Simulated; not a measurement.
# NaI: from ε₂ to the dielectric constant ε∞

NaI (space group Fm3̄m, No. 225), a = 6.473 Å. The program computed the response with PBE, for independent particles, on a mesh of 6 × 6 × 6 k-points, with Gaussian lines of 0.47 eV full width.

By the Kramers–Kronig relation, ε₂ at all energies fixes ε₁ at zero, which with the ions held still is ε∞.

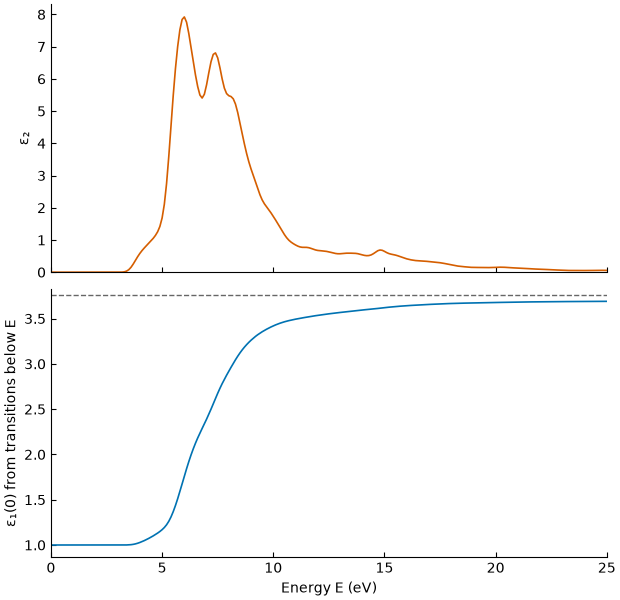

The lower curve adds up the transitions by ε₁(0) = 1 + (2/π) ∫ ε₂(E)/E dE, from zero to the energy on the axis. The dashed line marks where the run's own curve of ε₁ starts, 3.76. Transitions to still higher bands, which that curve lacks, take ε∞ to 3.78. Half of what exceeds 1 is reached at 7.0 eV; transitions above 10 eV add 0.36. The integral ends at 3.69, so a small part comes from transitions beyond the plot. Weighted with E instead of 1/E, the same integral counts electrons: up to 25 eV it comes to 8.2 electrons for each NaI.

Without local fields ε∞ as a rule comes out larger than with them. The attraction between electron and hole is left out; it would move strength to lower energies. PBE as a rule gives too small a gap, and with it too large a dielectric constant. Spin–orbit coupling, sizeable for I, isn't included.

Measured cost: 1.5 s on 16 threads of Arm Neoverse V2, shared host (SCF and optical response, PBE, NaI, 2 atoms, k-mesh 6×6×6, cutoff 420 eV, dense mesh 6×6×6).
